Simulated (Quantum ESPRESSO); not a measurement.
**Bands by layer and vacuum level of monolayer T-CdBr2, strain +2 %**

Aim: the bands that angle-resolved photoemission would see on monolayer T-CdBr2, strain +2 %, and the vacuum level. Spin–orbit coupling is left out of the bands unless a step names it.

Method: DFT, PBEsol, plane waves, ultrasoft GBRV pseudopotentials, scalar-relativistic, in Quantum ESPRESSO 7.5.

## (1) Starting point

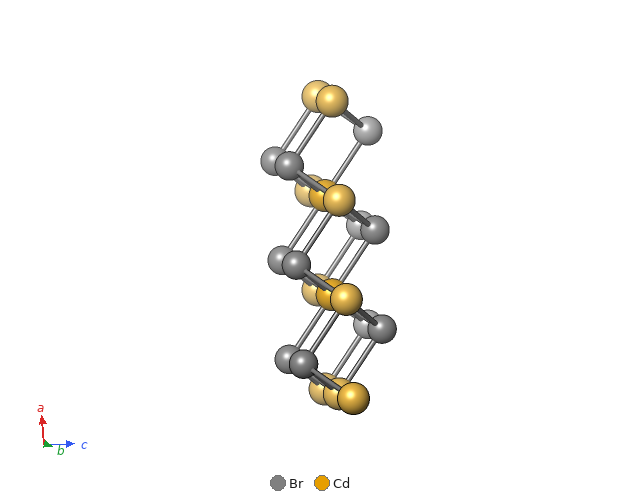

The cell as given, from the side, with the c axis across the page (bromine grey, cadmium orange). 2×1×1 cells are drawn. Some periodic images of atoms are drawn too.

The cell holds 3 atoms: 2 Br and 1 Cd. Cell: a = 4.029 Å, b = 4.029 Å, c = 18.112 Å, α = 90.0°, β = 90.0°, γ = 120.0°. It derives from CdBr2. How the cell was made: sheets cut from a layered crystal; 1 sheet; biaxial strain (%): 2. Regions: L1, 1 atom (1 Br); L2, 1 atom (1 Cd); L3, 1 atom (1 Br). Vacuum lies along c.

## (2) Relaxation

The cut or typed positions aren't at rest, and spectra shift with geometry, so the relaxation comes first. A dispersion term is on.

Input file relax.in:

```
&control
  calculation = 'relax'
  prefix = 'pes'
  outdir = './tmp'
  pseudo_dir = './pp'
  tprnfor = .true.
  nstep = 45
  forc_conv_thr = 0.00117
/
&system
  ibrav = 0
  nat = 3
  ntyp = 2
  ecutwfc = 40.0
  ecutrho = 200.0
  occupations = 'smearing'
  nbnd = 21
  smearing = 'fd'
  degauss = 0.00147
  vdw_corr = 'dft-d3'
  dftd3_version = 4
/
&electrons
  conv_thr = 1.8e-08
  mixing_beta = 0.3
  electron_maxstep = 120
  mixing_mode = 'local-TF'
/
&ions
/
ATOMIC_SPECIES
Br 79.9040 br_pbesol_v1.4.uspp.F.UPF
Cd 112.4140 cd_pbesol_v1.uspp.F.UPF
CELL_PARAMETERS angstrom
 4.029000000 0.000000000 0.000000000
 -2.014500000 3.489216352 0.000000000
 0.000000000 0.000000000 18.111666667
ATOMIC_POSITIONS crystal
Br 0.333333333 0.666666667 0.585902273
Cd 0.666666667 0.333333333 0.500000000
Br 0.000000000 0.000000000 0.414097727
K_POINTS automatic
6 6 1 0 0 0
```

Run with:

```console
$ OMP_NUM_THREADS=1 mpirun -n 4 pw.x -nk 4 -in relax.in > relax.out
```

What it wrote:

```text
Program PWSCF v.7.5 starts

     This program is part of the open-source Quantum ESPRESSO suite
     for quantum simulation of materials; please cite
         "P. Giannozzi et al., J. Phys.:Condens. Matter 21 395502 (2009);
         "P. Giannozzi et al., J. Phys.:Condens. Matter 29 465901 (2017);
         "P. Giannozzi et al., J. Chem. Phys. 152 154105 (2020);
          URL
     in publications or presentations arising from this work. More details at

     Parallel version (MPI & OpenMP), running on       4 processor cores
     Number of MPI processes:                 4
     Threads/MPI process:                     1

     MPI processes distributed on     1 nodes
     65531 MiB available memory on the printing compute node when the environment starts

     Current dimensions of program PWSCF are:
     Max number of different atomic species (ntypx) = 10
     Max number of k-points (npk) =  40000
     Max angular momentum in pseudopotentials (lmaxx) =  4
     Message from routine setup:
     using ibrav=0 with symmetry is DISCOURAGED, use correct ibrav instead

     K-points division:     npool     =       4
     Subspace diagonalization in iterative solution of the eigenvalue problem:
     a serial algorithm will be used

     G-vector sticks info
     --------------------
     sticks:   dense  smooth     PW     G-vecs:    dense   smooth      PW
     Sum         805     649    199                82103    58793    9429

     Using Slab Decomposition

     bravais-lattice index     =            0
     lattice parameter (alat)  =       7.6137  a.u.
     unit-cell volume          =    1718.2256 (a.u.)^3
     number of atoms/cell      =            3
     number of atomic types    =            2
     number of electrons       =        26.00
     number of Kohn-Sham states=           21
     kinetic-energy cutoff     =      40.0000  Ry
     charge density cutoff     =     200.0000  Ry
     scf convergence threshold =      1.8E-08
     mixing beta               =       0.3000
     number of iterations used =            8  local-TF  mixing
     energy convergence thresh.=      1.0E-04
     force convergence thresh. =      1.2E-03
     Exchange-correlation= SLA  PW   PSX  PSC
                           (   1   4  10   8   0   0   0)
     nstep                     =           45

     celldm(1)=   7.613707  celldm(2)=   0.000000  celldm(3)=   0.000000
     celldm(4)=   0.000000  celldm(5)=   0.000000  celldm(6)=   0.000000

     crystal axes: (cart. coord. in units of alat)
               a(1) = (   1.000000   0.000000   0.000000 )
               a(2) = (  -0.500000   0.866025   0.000000 )
               a(3) = (   0.000000   0.000000   4.495326 )

     reciprocal axes: (cart. coord. in units 2 pi/alat)
               b(1) = (  1.000000  0.577350 -0.000000 )
               b(2) = (  0.000000  1.154701  0.000000 )
               b(3) = (  0.000000 -0.000000  0.222453 )

     PseudoPot. # 1 for Br read from file:
     ./pp/br_pbesol_v1.4.uspp.F.UPF
     Pseudo is Ultrasoft + core correction, Zval =  7.0
     Generated by new atomic code, or converted to UPF format
     Using radial grid of  879 points,  6 beta functions with:
                l(1) =   0
                l(2) =   0
                l(3) =   1
                l(4) =   1
                l(5) =   2
                l(6) =   2
     Q(r) pseudized with  8 coefficients,  rinner =    1.200   1.200   1.200
                                                       1.200   1.200

     PseudoPot. # 2 for Cd read from file:
     ./pp/cd_pbesol_v1.uspp.F.UPF
     Pseudo is Ultrasoft + core correction, Zval = 12.0
     Generated by new atomic code, or converted to UPF format
     Using radial grid of  889 points,  6 beta functions with:
                l(1) =   0
                l(2) =   0
                l(3) =   1
                l(4) =   1
                l(5) =   2
                l(6) =   2
     Q(r) pseudized with  6 coefficients,  rinner =    1.000   1.000   1.000
                                                       1.000   1.000

     atomic species   valence    mass     pseudopotential
     Br                7.00    79.90400     Br( 1.00)
     Cd               12.00   112.41400     Cd( 1.00)

     12 Sym. Ops., with inversion, found ( 6 have fractional translation)

   Cartesian axes

     site n.     atom                  positions (alat units)
         1        Br     tau(   1) = (  -0.0000000   0.5773503   2.6338215  )
         2        Cd     tau(   2) = (   0.5000000   0.2886751   2.2476628  )
         3        Br     tau(   3) = (   0.0000000   0.0000000   1.8615041  )

     --------------------------------------------
     DFT-D3 Dispersion Correction (3-body terms):
     --------------------------------------------
       Reference C6 values for interpolation:

         atom   Coordination number   C6
         Br         0.000           334.26
         Br         0.997           338.48
         Cd         0.000           936.38
         Cd         1.954           526.90

       Values used:

         atom   Coordination number  R0_AB[au]  C6      C8
         Br         2.886            3.181    338.47  21401.43
         Cd         5.645            3.271    526.90  49267.81
         Br         2.886            3.181    338.47  21401.43

         Molecular C6 ( Ry / a.u.^6 ) =      3557.67

     number of k points=     7  Fermi-Dirac smearing, width (Ry)=  0.0015
                       cart. coord. in units 2pi/alat
        k(    1) = (   0.0000000   0.0000000   0.0000000), wk =   0.0555556
        k(    2) = (   0.0000000   0.1924501   0.0000000), wk =   0.3333333
        k(    3) = (   0.0000000   0.3849002   0.0000000), wk =   0.3333333
        k(    4) = (   0.0000000  -0.5773503   0.0000000), wk =   0.1666667
        k(    5) = (   0.1666667   0.2886751   0.0000000), wk =   0.3333333
        k(    6) = (   0.1666667   0.4811252   0.0000000), wk =   0.6666667
        k(    7) = (   0.3333333   0.5773503   0.0000000), wk =   0.1111111

     Dense  grid:    82103 G-vectors     FFT dimensions: (  36,  36, 160)

     Smooth grid:    58793 G-vectors     FFT dimensions: (  36,  36, 144)

     Estimated max dynamical RAM per process >     126.22 MB

     Estimated total dynamical RAM >     444.75 MB

     Initial potential from superposition of free atoms

     starting charge      25.4999, renormalised to      26.0000

     negative rho (up, down):  2.151E-02 0.000E+00
     Starting wfcs are   17 randomized atomic wfcs +    4 random wfcs

     total cpu time spent up to now is        4.9 secs

     per-process dynamical memory:    64.9 Mb

[...]
Forces acting on atoms (cartesian axes, Ry/au):

     atom    1 type  1   force =     0.00000000   -0.00000000   -0.00217968
     atom    2 type  2   force =     0.00000000    0.00000000    0.00000000
     atom    3 type  1   force =     0.00000000    0.00000000    0.00217968

     Total force =     0.003083     Total SCF correction =     0.000028
     Energy error            =      1.1E-04 Ry
     Gradient error          =      2.2E-03 Ry/Bohr

     number of scf cycles    =   5
     number of bfgs steps    =   4

     energy             old  =    -195.7284006426 Ry
     energy             new  =    -195.7285057936 Ry

     CASE: energy            _new < energy            _old

     new trust radius        =       0.0195749884 bohr
     new conv_thr            =       0.0000000002 Ry

ATOMIC_POSITIONS (crystal)
Br               0.3333333330        0.6666666670        0.5840923807
Cd               0.6666666670        0.3333333330        0.5000000000
Br               0.0000000000        0.0000000000        0.4159076193

     XML data file
     NEW-OLD atomic charge density approx. for the potential

[...]
per-process dynamical memory:    68.9 Mb

     Self-consistent Calculation

[...]
Threshold (ethr) on eigenvalues was too large:
     Diagonalizing with lowered threshold

[...]
total energy              =    -195.72854799 Ry
[...]
iteration #  4     ecut=    40.00 Ry     beta= 0.30
     Davidson diagonalization with overlap
     ethr =  7.24E-10,  avg # of iterations =  5.9

[...]
total cpu time spent up to now is      253.7 secs

     total energy              =    -195.72854812 Ry
     estimated scf accuracy    <       0.00000003 Ry

     iteration #  5     ecut=    40.00 Ry     beta= 0.30
     Davidson diagonalization with overlap
     ethr =  1.31E-10,  avg # of iterations =  3.9

     negative rho (up, down):  2.135E-02 0.000E+00

     total cpu time spent up to now is      258.2 secs

     total energy              =    -195.72854814 Ry
     estimated scf accuracy    <       0.00000001 Ry

     iteration #  6     ecut=    40.00 Ry     beta= 0.30
     Davidson diagonalization with overlap
     ethr =  4.91E-11,  avg # of iterations =  3.7

     negative rho (up, down):  2.136E-02 0.000E+00

     total cpu time spent up to now is      262.5 secs

     total energy              =    -195.72854813 Ry
     estimated scf accuracy    <          5.8E-09 Ry

     iteration #  7     ecut=    40.00 Ry     beta= 0.30
     Davidson diagonalization with overlap
     ethr =  2.22E-11,  avg # of iterations =  3.9

     negative rho (up, down):  2.136E-02 0.000E+00

     total cpu time spent up to now is      266.6 secs

     total energy              =    -195.72854812 Ry
     estimated scf accuracy    <          4.3E-09 Ry

     iteration #  8     ecut=    40.00 Ry     beta= 0.30
     Davidson diagonalization with overlap
     ethr =  1.66E-11,  avg # of iterations =  1.7

     negative rho (up, down):  2.137E-02 0.000E+00

     total cpu time spent up to now is      270.2 secs

     total energy              =    -195.72854810 Ry
     estimated scf accuracy    <          1.7E-09 Ry

     iteration #  9     ecut=    40.00 Ry     beta= 0.30
     Davidson diagonalization with overlap
     ethr =  6.59E-12,  avg # of iterations =  5.0

     negative rho (up, down):  2.137E-02 0.000E+00

     total cpu time spent up to now is      273.7 secs

     total energy              =    -195.72854810 Ry
     estimated scf accuracy    <          6.1E-10 Ry

     iteration # 10     ecut=    40.00 Ry     beta= 0.30
     Davidson diagonalization with overlap
     ethr =  2.35E-12,  avg # of iterations =  3.6

     negative rho (up, down):  2.137E-02 0.000E+00

     total cpu time spent up to now is      278.0 secs

     total energy              =    -195.72854810 Ry
     estimated scf accuracy    <          3.2E-10 Ry

     iteration # 11     ecut=    40.00 Ry     beta= 0.30
     Davidson diagonalization with overlap
     ethr =  1.25E-12,  avg # of iterations =  2.9

     negative rho (up, down):  2.137E-02 0.000E+00

     total cpu time spent up to now is      280.5 secs

     End of self-consistent calculation

          k = 0.0000 0.0000 0.0000 (  7335 PWs)   bands (ev):

[...]
3.2935   4.1817   4.3035   4.3035   5.2553

          k = 0.0000 0.1925 0.0000 (  7361 PWs)   bands (ev):

[...]
3.5606   3.7449   4.7038   4.7314   5.3890

          k = 0.0000 0.3849 0.0000 (  7331 PWs)   bands (ev):

[...]
4.2747   4.8475   5.0838   5.1592   5.4134

          k = 0.0000-0.5774 0.0000 (  7346 PWs)   bands (ev):

   -16.8402 -16.8395 -10.4293 -10.3627 -10.1925 -10.0871 -10.0506  -7.1945
    -6.4047  -5.0956  -4.9844  -3.8983  -3.7663   0.1414   2.4357   4.4754
     4.6140   5.0657   5.8642   5.8952   6.1302

          k = 0.1667 0.2887 0.0000 (  7365 PWs)   bands (ev):

   -17.0638 -16.8086 -10.4287 -10.3380 -10.2389 -10.2097 -10.1507  -6.8767
    -5.4513  -5.2433  -4.4608  -4.0684  -3.9072   0.6950   3.1461   3.2835
     4.1017   4.2212   5.0116   5.1574   5.4176

          k = 0.1667 0.4811 0.0000 (  7330 PWs)   bands (ev):

   -16.8782 -16.8024 -10.3908 -10.3061 -10.1950 -10.1413 -10.1003  -7.1199
    -6.1231  -5.4649  -4.9980  -4.0846  -3.8560   0.5897   3.1790   4.1817
     4.8535   4.9420   5.3962   5.8177   6.0539

          k = 0.3333 0.5774 0.0000 (  7314 PWs)   bands (ev):

   -16.8074 -16.8074 -10.2876 -10.2876 -10.1706 -10.1706 -10.1445  -7.1284
    -5.8576  -5.8576  -5.4858  -4.0188  -4.0188   0.8190   3.9579   3.9579
     5.2743   5.5566   5.9804   5.9804   6.3442

     the Fermi energy is    -2.4820 ev

!    total energy              =    -195.72854809 Ry
     estimated scf accuracy    <          8.7E-11 Ry
     smearing contrib. (-TS)   =       0.00000000 Ry
     internal energy E=F+TS    =    -195.72854809 Ry

     The total energy is F=E-TS. E is the sum of the following terms:
     one-electron contribution =    -597.10663817 Ry
     hartree contribution      =     308.38002154 Ry
     xc contribution           =     -78.40254786 Ry
     ewald contribution        =     171.43487171 Ry
     DFT-D3 Dispersion         =      -0.03425532 Ry

     convergence has been achieved in  11 iterations

     negative rho (up, down):  2.137E-02 0.000E+00

     Forces acting on atoms (cartesian axes, Ry/au):

     atom    1 type  1   force =    -0.00000000    0.00000000    0.00002999
     atom    2 type  2   force =     0.00000000    0.00000000    0.00000000
     atom    3 type  1   force =     0.00000000   -0.00000000   -0.00002999

     Total force =     0.000042     Total SCF correction =     0.000027
     SCF correction compared to forces is large: reduce conv_thr to get better values
     Energy error            =      4.2E-05 Ry
     Gradient error          =      3.0E-05 Ry/Bohr

     bfgs converged in   6 scf cycles and   5 bfgs steps
     (criteria: energy <  1.0E-04 Ry, force <  1.2E-03 Ry/Bohr)

     End of BFGS Geometry Optimization

     Final energy             =    -195.7285480949 Ry

     File ./tmp/pes.bfgs deleted, as requested
Begin final coordinates

ATOMIC_POSITIONS (crystal)
Br               0.3333333330        0.6666666670        0.5840923807
Cd               0.6666666670        0.3333333330        0.5000000000
Br               0.0000000000        0.0000000000        0.4159076193
End final coordinates

     XML data file, charge density, pseudopotentials, collected wavefunctions

     Called by init_run:

     Called by electrons:

     Called by c_bands:

     Called by *egterg:

     Called by h_psi:
                                        0.00s GPU  (     676 calls)

     General routines

     Parallel routines

=------------------------------------------------------------------------------=
   JOB DONE.
=------------------------------------------------------------------------------=
```

Elapsed: 4.7 min, on 4 MPI ranks of Intel Xeon at 2.50GHz (Skylake/Cascade Lake), shared host.

Relaxation path:

```csv
step,energy less that of the first step (eV),largest force (eV/Å)
1,0.0000,0.1750
2,-0.0012,0.1568
3,-0.0024,0.1359
4,-0.0038,0.1043
5,-0.0052,0.0560
6,-0.0058,0.0008
```

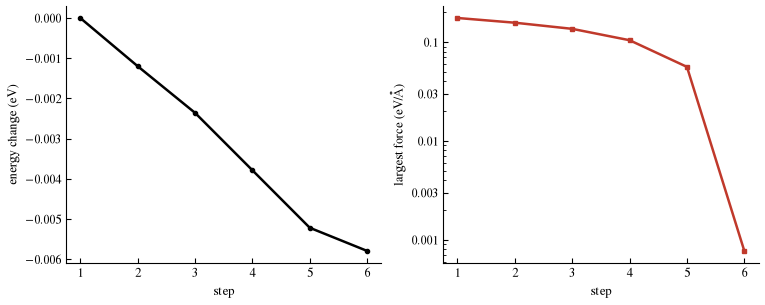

Energy and largest force along the relaxation.

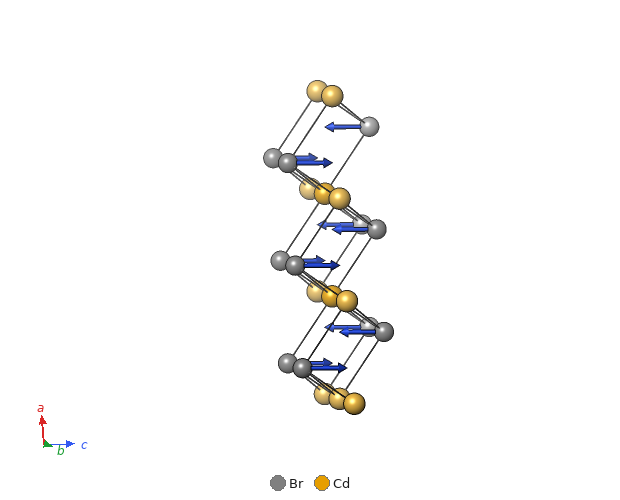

Displacements in the relaxation, exaggerated; the longest in the cell stands for 0.03 Å. 2×1×1 cells are drawn. Some periodic images of atoms are drawn too.

The atoms that moved most (Å):

```csv
atom,dx,dy,dz,length
Br1,0.000,0.000,-0.033,0.033
Br3,0.000,0.000,0.033,0.033
```

The relaxed structure:

```xyz
3
Lattice="4.0290 0.0000 0.0000 -2.0145 3.4892 0.0000 0.0000 0.0000 18.1117" Properties=species:S:1:pos:R:3
Br    0.0000    2.3261   10.5789
Cd    2.0145    1.1631    9.0558
Br    0.0000    0.0000    7.5328
```

This step gave:

| Property | Result |
| --- | --- |
| free energy | -2663.0226 eV |
| Fermi energy | -2.482 eV |
| gap on the k-mesh | 3.281 eV |

The relaxation ends 1.9 meV an atom lower, with a largest force of 7.7e-4 eV/Å.

(Continued in part 2 of 3.)

[Logs are printed without paths, hosts, clocks, repeated set-up lines and the standing remarks that a program may print on its own settings, such as how far it seeks lower states.]

[Hosts, paths, dates, database ids (printed as entryN), source tags and the programs' standing remarks are cut or masked in the printed files.]

[Maps of the electrostatic potential energy from the unnamed code leave out the sawtooth potential of an applied field or a dipole correction, so their vacuum need not be flat; work functions include it.]
